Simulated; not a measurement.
# The substitutional impurity F_N in GaN (P6_3mc) at charge −1

How does the lattice of GaN (P6_3mc) respond to F_N at charge −1, and which states lie at the filling edge? The model is a cell of 72 host atoms with 1 N taken out and 1 F put in.

Method: plane-wave PAW DFT, r2SCAN; relaxation and single points of a defect supercell at fixed charge in a uniform background.

## Step 1: Starting point

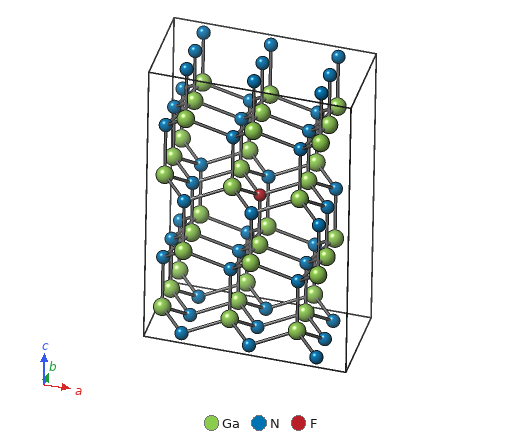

The cell as given, slightly off an axis (gallium green, nitrogen blue, fluorine red). Some periodic images of atoms are drawn too.

The cell holds 72 atoms: 36 Ga, 35 N and 1 F. Cell: a = 9.550 Å, b = 9.550 Å, c = 10.368 Å, α = 90.0°, β = 90.0°, γ = 120.0°. It derives from GaN (space group P6_3mc). Nearest the centre at fractional (0.556, 0.444, 0.438): F35 at 0.00 Å, Ga26 at 1.95 Å, Ga58 at 1.95 Å, Ga34 at 1.95 Å, Ga33 at 1.95 Å, N28 at 3.18 Å, N32 at 3.18 Å, N60 at 3.18 Å. The cell carries charge −1.

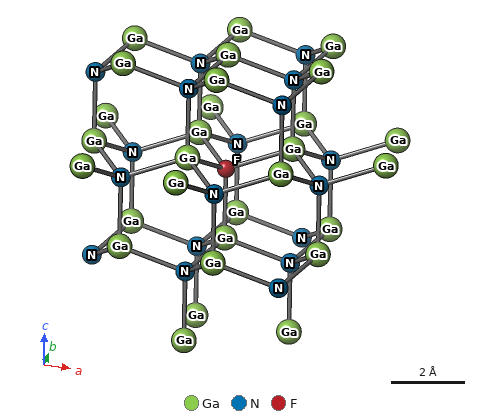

The atoms within 5 Å of the centre.

Coordinates:

```xyz
72
Lattice="9.5498 0.0000 0.0000 -4.7749 8.2704 0.0000 0.0000 0.0000 10.3677" Properties=species:S:1:pos:R:3 pbc="T T T"
Ga    1.5916    0.9189    2.5873
Ga    0.0000    1.8379    5.1792
N     1.5916    0.9189    4.5405
N     0.0000    1.8379    1.9486
Ga    1.5916    0.9189    7.7711
Ga    0.0000    1.8379   10.3630
N     1.5916    0.9189    9.7243
N     0.0000    1.8379    7.1324
Ga    0.0000    3.6757    2.5873
Ga   -1.5916    4.5947    5.1792
N     0.0000    3.6757    4.5405
N    -1.5916    4.5947    1.9486
Ga    0.0000    3.6757    7.7711
Ga   -1.5916    4.5947   10.3630
N     0.0000    3.6757    9.7243
N    -1.5916    4.5947    7.1324
Ga   -1.5916    6.4325    2.5873
Ga   -3.1833    7.3515    5.1792
N    -1.5916    6.4325    4.5405
N    -3.1833    7.3515    1.9486
Ga   -1.5916    6.4325    7.7711
Ga   -3.1833    7.3515   10.3630
N    -1.5916    6.4325    9.7243
N    -3.1833    7.3515    7.1324
Ga    4.7749    0.9189    2.5873
Ga    3.1833    1.8379    5.1792
N     4.7749    0.9189    4.5405
N     3.1833    1.8379    1.9486
Ga    4.7749    0.9189    7.7711
Ga    3.1833    1.8379   10.3630
N     4.7749    0.9189    9.7243
N     3.1833    1.8379    7.1324
Ga    3.1833    3.6757    2.5873
Ga    1.5916    4.5947    5.1792
F     3.1833    3.6757    4.5405
N     1.5916    4.5947    1.9486
Ga    3.1833    3.6757    7.7711
Ga    1.5916    4.5947   10.3630
N     3.1833    3.6757    9.7243
N     1.5916    4.5947    7.1324
Ga    1.5916    6.4325    2.5873
Ga    0.0000    7.3515    5.1792
N     1.5916    6.4325    4.5405
N     0.0000    7.3515    1.9486
Ga    1.5916    6.4325    7.7711
Ga    0.0000    7.3515   10.3630
N     1.5916    6.4325    9.7243
N     0.0000    7.3515    7.1324
Ga    7.9582    0.9189    2.5873
Ga    6.3665    1.8379    5.1792
N     7.9582    0.9189    4.5405
N     6.3665    1.8379    1.9486
Ga    7.9582    0.9189    7.7711
Ga    6.3665    1.8379   10.3630
N     7.9582    0.9189    9.7243
N     6.3665    1.8379    7.1324
Ga    6.3665    3.6757    2.5873
Ga    4.7749    4.5947    5.1792
N     6.3665    3.6757    4.5405
N     4.7749    4.5947    1.9486
Ga    6.3665    3.6757    7.7711
Ga    4.7749    4.5947   10.3630
N     6.3665    3.6757    9.7243
N     4.7749    4.5947    7.1324
Ga    4.7749    6.4325    2.5873
Ga    3.1833    7.3515    5.1792
N     4.7749    6.4325    4.5405
N     3.1833    7.3515    1.9486
Ga    4.7749    6.4325    7.7711
Ga    3.1833    7.3515   10.3630
N     4.7749    6.4325    9.7243
N     3.1833    7.3515    7.1324
```

Screening for the image-charge correction: ε∞ = (5.83, 5.83, 6.02), ε0 = (10.10, 10.10, 11.19), computed on the host (DFPT, PBEsol, on the r2SCAN cell), and a cell off the functional's own equilibrium shifts the ionic part.

The cell's shortest repeat is 9.5 Å.

Spin is on, and the cell's moment is fixed at 1 μB.

## Step 2: Relaxation, r2SCAN

Random displacements of about 0.05 Å break the site symmetry at the start, so that the relaxation can reach a distorted minimum if there is one. Forces are taken at one point at (¼, ¼, ¼). The cell holds 1 electron more than the neutral one, with a uniform background that keeps it neutral on the whole. The electron count is odd, so at least one spin is unpaired; this run locks the moment at 1 μB.

Contents of qm1_M1.relax/input.yaml:

```yaml
crystal:
  lattice:
    - [3.18327254, 0.0, 0.0]
    - [-1.59163627, 2.75679489, 0.0]
    - [0.0, 0.0, 5.18383161]
  atoms:
    - { symbol: Ga, position: [0.66666667, 0.33333333, 0.49910624] }
    - { symbol: Ga, position: [0.33333333, 0.66666667, 0.99910624] }
    - { symbol: "N", position: [0.66666667, 0.33333333, 0.87589376] }
    - { symbol: "N", position: [0.33333333, 0.66666667, 0.37589376] }
  supercell: [3, 3, 2]
  defects: [{ substitution: { at: 34, symbol: F } }]
total_charge: -1
basis:
  ecutwfc: 500
  xc_grid: 2
hamiltonian:
  xc: r2scan
  pseudopotentials: { kind: paw, paw: { folder: soft_1 } }
kpoints:
  mp_grid: { grid: [1, 1, 1], shift: [0.25, 0.25, 0.25] }
magnetization:
  spin_polarized: true
  initial_magnetization: 1
  spin_locking: { lock_magnetization: hard }
scf:
  occupations: { method: fixed }
  max_iter: 100
output:
  forces: true
  charged_corrections: { epsilon: [5.83, 5.83, 6.02], static_epsilon: [10.1, 10.1, 11.19] }
relax:
  f_tol: 0.02
  max_steps: 80
  random_displacement: { amplitude: 0.05, seed: 9209 }
checkpoint:
  write: "../qm1_M1.relax.run"
  compress: false
  write_wavefunctions: true
  write_every: 100000
```

Run with:

```bash
dft run input.yaml --threads 4 --pin off --max-ram 15073MiB --backend cpu --events-out ev --progress --plain --runs-dir out
```

Numbers of over 12 decimals in the logs are rounded to 6 here.

The program printed:

```text
[... repeated set-up lines and file paths are left out, and long positions are rounded to six places ...]
Warning: This run holds its total moment fixed (magnetization.spin_locking.lock_magnetization: hard) and mixes its density by anderson or broyden (scf.mixing.algorithm, typed or taken by auto). [...]
Engine: dft, aarch64-unknown-linux-gnu
Pseudopotentials: kind: paw
Pseudopotential: Ga, paw, valence charge 13, recommended cutoff 500 eV (meta_gga), soft_1/Ga.paw
Pseudopotential: N, paw, valence charge 5, recommended cutoff 500 eV (meta_gga), soft_1/N.paw
Pseudopotential: F, paw, valence charge 7, recommended cutoff 500 eV (meta_gga), soft_1/F.paw
Functional definition: r2SCAN
  parameter k0 = 0.174
  parameter k1 = 0.065
  parameter a1 = 4.9479
  exchange = r2scan_x(k0 = k0, k1 = k1, a1 = a1)
  correlation = r2scan_c
Crystal: 72 atoms, lattice volume = 818.845 Å³
Basis set: ecut = 500 eV, 20899 PW (Γ), exchange–correlation on 144×144×160 points (8 copies of the dense FFT grid, shifted against one another)
Bands: 398, of which v1, the nominal top of the filled ones, is band 326 counted from 1 (325 counted from 0)
Symmetry: 1 space group operations
k-points: 1
Non-local potential: Ga, projectors of the file, l = 0: 2, l = 1: 2, l = 2: 3, l = 3: 1
Non-local potential: N, projectors of the file, l = 0: 2, l = 1: 2, l = 2: 1
Non-local potential: F, projectors of the file, l = 0: 2, l = 1: 2, l = 2: 1
PAW form: soft (Blöchl's): semilocal exchange-correlation on the pseudo side does not see the compensation charge
PAW frozen core: Ga, regenerated for the run's functional (the file was generated under x = pbe(κ = 0.804, μ = 0.219515), c = pbe(β = 0.066725))
PAW frozen core: N, regenerated for the run's functional (the file was generated under x = pbe(κ = 0.804, μ = 0.219515), c = pbe(β = 0.066725))
PAW frozen core: F, regenerated for the run's functional (the file was generated under x = pbe(κ = 0.804, μ = 0.219515), c = pbe(β = 0.066725))
PAW one-centre angular grid: Ga, 590 points (default); XC on 160 Gauss nodes
PAW one-centre angular grid: N, 302 points (default); XC on 160 Gauss nodes
PAW one-centre angular grid: F, 302 points (default); XC on 160 Gauss nodes
Initial density: superposition of atomic densities (chi_scale 0.1, normalization cell, long waves kept (reshape's long-wave potential 0.55 eV rms))
Starting moments: Σ|m| = 1 μB on 72 of 72 sites
Initial wavefunctions: pseudopotential atomic-orbital guess
Functional: x = r2scan, c = r2scan; τ floored in thin density (d = 2e-4 eV/Å³)
SCF iter   1: F=—  HF=-150792.213738 eV  |F-HF|=—  |Δ(HF+E_count)|=         —  Δρ=7.27e-2 (↑7.16e-2 ↓7.27e-2)  dr2=2.01e2  dr2_τ=3.18e0  dr2_m=2.51e-2  M=1.000 μB ∫|m|=1.042 μB  β_m=1.20  ethr=3.10e-3  ⟨swp⟩=4.0  Hψ=2105  notcnv=0  defer=140
preconditioner: auto → Resta (q_TF=auto, 2.626 Å⁻¹)  ε∞=4.4  [insulator: Δε(μ)=0.094 eV  Ē_g=17.835 eV  n_scr=236 (ndim 8)  ℏωp=33.1 eV  f_vac=0.000  ε∞_Penn≈4.4]
spin=Collinear: Resta preconditioning applied to the charge; magnetization (m = ρ↑ − ρ↓) channel mixes plain (no charge-response kernel on spin).
SCF iter   2: F=—  HF=-150760.877360 eV  |F-HF|=—  |Δ(HF+E_count)|=    3.13e1  Δρ=3.63e-2 (↑3.63e-2 ↓3.61e-2)  dr2=4.11e1  dr2_τ=3.03e-1  dr2_m=1.96e-2  M=1.000 μB ∫|m|=1.112 μB  β_m=1.20  ethr=3.10e-3  ⟨swp⟩=5.0  Hψ=1906  notcnv=0  defer=139  κ⁻¹=1.0e0(r=1)
SCF iter   3: F=—  HF=-150756.623049 eV  |F-HF|=—  |Δ(HF+E_count)|=    4.25e0  Δρ=2.17e-2 (↑2.14e-2 ↓2.17e-2)  dr2=1.06e1  dr2_τ=5.72e-2  dr2_m=8.55e-3  M=1.000 μB ∫|m|=1.137 μB  β_m=1.20  ethr=3.10e-3  ⟨swp⟩=3.5  Hψ=1083  notcnv=0  defer=138  κ⁻¹=6.4e-2(r=2)
SCF iter   4: F=—  HF=-150756.209119 eV  |F-HF|=—  |Δ(HF+E_count)|=   4.14e-1  Δρ=1.10e-2 (↑1.10e-2 ↓1.07e-2)  dr2=2.14e0  dr2_τ=2.11e-2  dr2_m=3.52e-3  M=1.000 μB ∫|m|=1.137 μB  β_m=1.20  ethr=1.62e-3  ⟨swp⟩=4.0  Hψ=1543  notcnv=0  defer=140  κ⁻¹=5.4e-3(r=3)
SCF iter   5: F=—  HF=-150756.084635 eV  |F-HF|=—  |Δ(HF+E_count)|=   1.24e-1  Δρ=3.67e-3 (↑3.67e-3 ↓3.56e-3)  dr2=3.10e-1  dr2_τ=3.02e-3  dr2_m=3.41e-3  M=1.000 μB ∫|m|=1.127 μB  β_m=1.20  ethr=3.29e-4  ⟨swp⟩=4.0  Hψ=1431  notcnv=0  defer=141  κ⁻¹=1.5e-3(r=4)
SCF iter   6: F=—  HF=-150756.105519 eV  |F-HF|=—  |Δ(HF+E_count)|=   2.09e-2  Δρ=1.80e-3 (↑1.69e-3 ↓1.80e-3)  dr2=6.35e-2  dr2_τ=5.67e-4  dr2_m=4.08e-4  M=1.000 μB ∫|m|=1.128 μB  β_m=1.20  ethr=4.76e-5  ⟨swp⟩=2.0  Hψ=1100  notcnv=0  defer=141  κ⁻¹=2.6e-4(r=5)
SCF iter   7: F=—  HF=-150756.128839 eV  |F-HF|=—  |Δ(HF+E_count)|=   2.33e-2  Δρ=1.15e-3 (↑1.15e-3 ↓1.10e-3)  dr2=2.35e-2  dr2_τ=1.48e-4  dr2_m=1.35e-4  M=1.000 μB ∫|m|=1.130 μB  β_m=1.20  ethr=9.76e-6  ⟨swp⟩=2.5  Hψ=1317  notcnv=0  defer=141  κ⁻¹=7.9e-5(r=6)
SCF iter   8: F=—  HF=-150756.141250 eV  |F-HF|=—  |Δ(HF+E_count)|=   1.24e-2  Δρ=4.46e-4 (↑4.30e-4 ↓4.46e-4)  dr2=3.17e-3  dr2_τ=3.33e-5  dr2_m=2.51e-5  M=1.000 μB ∫|m|=1.130 μB  β_m=1.20  ethr=3.62e-6  ⟨swp⟩=3.5  Hψ=1320  notcnv=0  defer=141  κ⁻¹=1.2e-5(r=7)
SCF iter   9: F=—  HF=-150756.141873 eV  |F-HF|=—  |Δ(HF+E_count)|=   6.22e-4  Δρ=1.73e-4 (↑1.73e-4 ↓1.69e-4)  dr2=6.82e-4  dr2_τ=2.96e-6  dr2_m=4.52e-6  M=1.000 μB ∫|m|=1.128 μB  β_m=1.20  ethr=4.87e-7  ⟨swp⟩=2.5  Hψ=1452  notcnv=0  defer=141  κ⁻¹=2.7e-6(r=8)
SCF iter  10: F=—  HF=-150756.142017 eV  |F-HF|=—  |Δ(HF+E_count)|=   1.45e-4  Δρ=7.41e-5 (↑7.11e-5 ↓7.41e-5)  dr2=1.36e-4  dr2_τ=1.64e-6  dr2_m=2.43e-6  M=1.000 μB ∫|m|=1.128 μB  β_m=1.20  ethr=1.05e-7  ⟨swp⟩=2.0  Hψ=1312  notcnv=0  defer=141  κ⁻¹=5.8e-6(r=8)
SCF iter  11: F=—  HF=-150756.142093 eV  |F-HF|=—  |Δ(HF+E_count)|=   7.53e-5  Δρ=3.25e-5 (↑3.25e-5 ↓3.25e-5)  dr2=1.57e-5  dr2_τ=1.61e-7  dr2_m=3.02e-7  M=1.000 μB ∫|m|=1.128 μB  β_m=1.20  ethr=2.09e-8  ⟨swp⟩=2.5  Hψ=1313  notcnv=0  defer=141  κ⁻¹=2.1e-6(r=8)
SCF iter  12: F=-150756.142126 eV  HF=-150756.142114 eV  |F-HF|=1.16e-5  |Δ(HF+E_count)|=   2.13e-5  Δρ=2.36e-5 (↑2.36e-5 ↓2.36e-5)  dr2=8.13e-6  dr2_τ=6.73e-8  dr2_m=1.20e-8  M=1.000 μB ∫|m|=1.128 μB  ethr=1.54e-9  ⟨swp⟩=4.0  Hψ=2105  notcnv=0
SCF 1 converged in 12 iterations: F = -150756.142126 eV  dr2 = 8.13e-6
  greatest PAW one-centre occupation: 0.995 electrons in one spin orbital (limit 2), on the Ga atom at site 33 (counted from 0), in its partial waves of l = 2
relax step   1: F+E_penalty+E_count = -150756.14212558 eV  Δ(F+E_penalty+E_count) = +0.000e0 eV  max|allowed force component| = 2.302e0 eV/Å  Δτ_max = 0.0000 Å  (12 SCF iters, dr2 threshold 1.00e-5 eV, accepted)
[... the SCF cycles and remarks between the steps are left out from here to the last step ...]
[...]
SCF iter   5: F=—  HF=-150760.067649 eV  |F-HF|=—  |Δ(HF+E_count)|=   8.32e-5  Δρ=5.73e-5 (↑5.73e-5 ↓5.41e-5)  dr2=8.62e-5  dr2_τ=3.70e-7  dr2_m=8.17e-7  M=1.000 μB ∫|m|=1.208 μB  β_m=1.20  ethr=3.60e-8  ⟨swp⟩=2.0  Hψ=1248  notcnv=0  defer=128  κ⁻¹=1.9e-3(r=4)
SCF iter   6: F=—  HF=-150760.068197 eV  |F-HF|=—  |Δ(HF+E_count)|=   5.48e-4  Δρ=3.10e-5 (↑2.91e-5 ↓3.10e-5)  dr2=2.42e-5  dr2_τ=1.17e-7  dr2_m=3.72e-7  M=1.000 μB ∫|m|=1.208 μB  β_m=1.20  ethr=1.32e-8  ⟨swp⟩=2.0  Hψ=1248  notcnv=0  defer=128  κ⁻¹=5.1e-4(r=5)
SCF iter   7: F=—  HF=-150760.068198 eV  |F-HF|=—  |Δ(HF+E_count)|=   5.92e-7  Δρ=8.54e-6 (↑8.54e-6 ↓7.65e-6)  dr2=1.59e-6  dr2_τ=1.40e-8  dr2_m=4.55e-8  M=1.000 μB ∫|m|=1.208 μB  β_m=1.20  ethr=3.72e-9  ⟨swp⟩=2.0  Hψ=1319  notcnv=0  defer=128  κ⁻¹=8.8e-5(r=6)
SCF iter   8: F=—  HF=-150760.068199 eV  |F-HF|=—  |Δ(HF+E_count)|=   9.13e-7  Δρ=4.93e-6 (↑4.93e-6 ↓4.83e-6)  dr2=4.56e-7  dr2_τ=4.96e-9  dr2_m=1.79e-9  M=1.000 μB ∫|m|=1.208 μB  β_m=1.20  ethr=2.45e-10  ⟨swp⟩=2.0  Hψ=1319  notcnv=0  defer=128  κ⁻¹=1.5e-5(r=7)
SCF iter   9: F=—  HF=-150760.068200 eV  |F-HF|=—  |Δ(HF+E_count)|=   1.21e-6  Δρ=2.77e-6 (↑2.67e-6 ↓2.77e-6)  dr2=1.44e-7  dr2_τ=1.26e-9  dr2_m=8.65e-10  M=1.000 μB ∫|m|=1.208 μB  β_m=1.20  ethr=7.00e-11  ⟨swp⟩=2.0  Hψ=1319  notcnv=0  defer=128  κ⁻¹=1.7e-6(r=8)
SCF iter  10: F=-150760.068200 eV  HF=-150760.068200 eV  |F-HF|=1.94e-8  |Δ(HF+E_count)|=   4.12e-7  Δρ=1.08e-6 (↑1.08e-6 ↓1.04e-6)  dr2=2.57e-8  dr2_τ=1.98e-10  dr2_m=4.89e-10  M=1.000 μB ∫|m|=1.208 μB  ethr=1.54e-11  ⟨swp⟩=4.0  Hψ=2109  notcnv=0
SCF 13 converged in 10 iterations: F = -150760.068200 eV  dr2 = 2.57e-8
relax step  13: F+E_penalty+E_count = -150760.06820027 eV  Δ(F+E_penalty+E_count) = -3.984e-3 eV  max|allowed force component| = 1.630e-2 eV/Å  Δτ_max = 0.0165 Å  (10 SCF iters, accepted)
NSCF: frozen V_eff on 1 k-points
the band table was solved once a step of the walk had ended and its energy, with any forces and stress, was formed, with the checks that follow a solve (2991 applications of the Hamiltonian). They found nothing against the state; [...]
iter 1 solved again at ethr=3.95e-12 eV; its pass at ethr=3.10e-3 eV (dr2=2.57e-8 eV) is discarded
SCF iter   1: F=—  HF=-150760.068200 eV  |F-HF|=—  |Δ(HF+E_count)|=         —  Δρ=1.08e-6 (↑1.08e-6 ↓1.04e-6)  dr2=2.57e-8  dr2_τ=1.98e-10  dr2_m=4.89e-10  M=1.000 μB ∫|m|=1.208 μB  β_m=1.20  ethr=3.95e-12  ⟨swp⟩=3.0  Hψ=2871  notcnv=0
SCF iter   2: F=-150760.068200 eV  HF=-150760.068200 eV  |F-HF|=1.16e-8  |Δ(HF+E_count)|=   1.03e-8  Δρ=8.00e-7 (↑7.93e-7 ↓8.00e-7)  dr2=1.57e-8  dr2_τ=9.53e-11  dr2_m=1.96e-11  M=1.000 μB ∫|m|=1.208 μB  ethr=3.94e-12  ⟨swp⟩=3.0  Hψ=1458  notcnv=0
SCF 14 converged in 2 iterations: F = -150760.068200 eV  dr2 = 1.57e-8
NSCF: frozen V_eff on 1 k-points
the band table was solved once a step of the walk had ended and its energy, with any forces and stress, was formed, with the checks that follow a solve (2225 applications of the Hamiltonian). They found nothing against the state; [...]
SCF converged after 2 iterations
Stability not checked: this state was not tested for a lower state beside it, because the mixer in use, unlike msr1, does not test its closes by its own steps (another_mixer; see scf.mixing.algorithm and scf.lower_state_search)
Magnetization: 1.0000 μB (326.0000 up, 325.0000 down)
Absolute magnetization: 1.1831 μB (∫|ρ↑−ρ↓|, with the PAW one-centre terms)
Spin contamination: 0.0079 ħ² per cell (⟨S²⟩ above its minimum at these occupations)
Per-site moments (μB) at R_I (Å): [(7.115363408642733e-5, 0.807540), (-1.50623786716518e-5, 0.806899), (0.000155057, 0.795228), [... 69 left out ...]
Free energy (F): -150760.068200 eV
Harris-Foulkes:  -150760.068200 eV  (|F-HF|=1.16e-8)
Internal energy: -150760.068200 eV  (E = F + TS)
E sigma→0 (E₀):  -150760.068200 eV
Fermi energy:    12.331370 (↑ 12.331370, ↓ 10.307673) eV
--- Per-component energies (eV) ---
  E_band       = -563.683762
  E_kinetic    = 8748.257944
  E_local      = -51290.757928  (includes V_loc(G=0)·N_el)
  E_nonlocal   = -1860.174615
  E_hartree    = 32482.778332
  E_xc         = -4201.702100
  E_vxc        = -5088.221168  (∫ρ·V_xc dr)
  E_paw        = -77161.613887  (= ΣΔE_a)
  E_vpaw       = -16317.219062  (= ΣTr[D̂ρ^β])
  E_aug_tail   = 0.001223  (compensation charges beyond the density's cutoff)
  E_vtau       = 278.873809  (kinetic-family band-sum trace: ∫τ·v_τ [+ j·A + Jᵃ·Aᵃ] dr)
  E_ewald      = -57452.280657
  E_core_change = -24.576512  (= ΣΔE_core)
  E_smearing   = -0.000000  (= −TS)
  E_closure    = 0.000000  (closes the sum)
  E_deformation_potential = -18.069634  (in the stress; not in F)
  Σ components = -150760.068200   (vs F -150760.068200, Δ=0.00e0)
--- Forces (eV/Å), atoms counted from 1 ---
  atom   1  Ga    -0.00124057    -0.00447201    -0.00060262
  atom   2  Ga    -0.00177095     0.00076155     0.00071705
  [... 23 atoms left out ...]
  atom  26  Ga    -0.00136279    -0.00872301     0.00665225
  [... 1 atom left out ...]
  atom  28  N     -0.00150187     0.00799150     0.00649704
  [... 3 atoms left out ...]
  atom  32  N     -0.00372510     0.00660918    -0.00859624
  atom  33  Ga    -0.00371751    -0.01219622     0.01277593
  atom  34  Ga    -0.01635339    -0.00624084    -0.00308262
  atom  35  F     -0.00166586     0.01397357    -0.01084811
  atom  36  N     -0.00276647    -0.00149359    -0.00305703
  [... 21 atoms left out ...]
  atom  58  Ga     0.00204898    -0.00010947    -0.00230502
  [... 1 atom left out ...]
  atom  60  N      0.00113800     0.00084725     0.00332301
  [... 3 atoms left out ...]
  atom  64  N      0.00825018     0.00052350     0.00914655
  [... 8 atoms left out ...]
  max |Σ_I F_I| component: 2.67e-3 eV/Å
--- Charged-cell corrections in eV (Makov–Payne, q = -1.000 e, ε = [10.100, 10.100, 11.190]) ---
  F (periodic)     = -150760.068200  (uncorrected; the corrections below are reported, never added to it)
  E_corr1          = +0.209877  (monopole, q²α_M/2ε̄L, of the cell on which ε is isotropic)
  F Makov-Payne    = -150759.858323  (F + E_corr1; no measured alignment; for a localised charge, not one spread in a band: unchecked)
  no potential alignment in this run, which stands beside a crystal: run the host's input off dft write-host-input, and read the two finished runs by dft place-levels (neither reads a slab, a wire or a sheet, whose cell leaves a vacuum)
--- Band table (eV) ---
  k-point 0 ↑: bands = ["-15.9602", "-7.1785", "-6.9820", "-6.9688", [... 390 left out ...] "18.6970", "18.7886", "18.8357", "19.0243"]
  k-point 0 ↓: bands = ["-15.8913", "-7.1714", "-6.9751", "-6.9624", [... 390 left out ...] "18.7190", "18.8103", "18.8547", "19.0453"]
--- Relaxed structure (13 steps of the walk, 12 accepted, 0 SCFs on fresh bases) ---
  F+E_penalty+E_count = -150760.06820027 eV   max|allowed force component| = 1.630e-2 eV/Å
  atoms:
    - { symbol: Ga, position: [0.228689, 0.112855, 0.255511] }
    - { symbol: Ga, position: [0.120762, 0.227211, 0.499632] }
    [... 23 atoms left out ...]
    - { symbol: Ga, position: [0.463946, 0.231866, 0.505589] }
    [... 1 atom left out ...]
    - { symbol: N, position: [0.445748, 0.214840, 0.179034] }
    [... 3 atoms left out ...]
    - { symbol: N, position: [0.444019, 0.218928, 0.697639] }
    - { symbol: Ga, position: [0.552911, 0.443163, 0.211583] }
    - { symbol: Ga, position: [0.468193, 0.565653, 0.503863] }
    - { symbol: F, position: [0.432757, 0.385314, 0.364471] }
    - { symbol: N, position: [0.446008, 0.564353, 0.178202] }
    [... 21 atoms left out ...]
    - { symbol: Ga, position: [0.741415, 0.540998, 0.505709] }
    [... 1 atom left out ...]
    - { symbol: N, position: [0.780577, 0.557189, 0.187582] }
    [... 3 atoms left out ...]
    - { symbol: N, position: [0.779463, 0.555881, 0.696851] }
    [... 8 atoms left out ...]
```

Run time: 17 min. Hardware: 4 threads of Arm Neoverse V1, shared host; peak memory 4.9 GiB; 65 min of CPU time.

(Part 1 of 2 ends here.)

[Logs are printed without paths, hosts, clocks, repeated set-up lines and the standing remarks that a program may print on its own settings, such as how far it seeks lower states.]

[Hosts, paths, dates, database ids (printed as entryN), source tags and the programs' standing remarks are cut or masked in the printed files.]

[A defect's name tells the site on which it was built; relaxed atoms can leave that site.]

[For some hosts the program warned that the k-mesh of the response run may be too coarse for force constants and the static dielectric constant; such warnings are not shown here.]
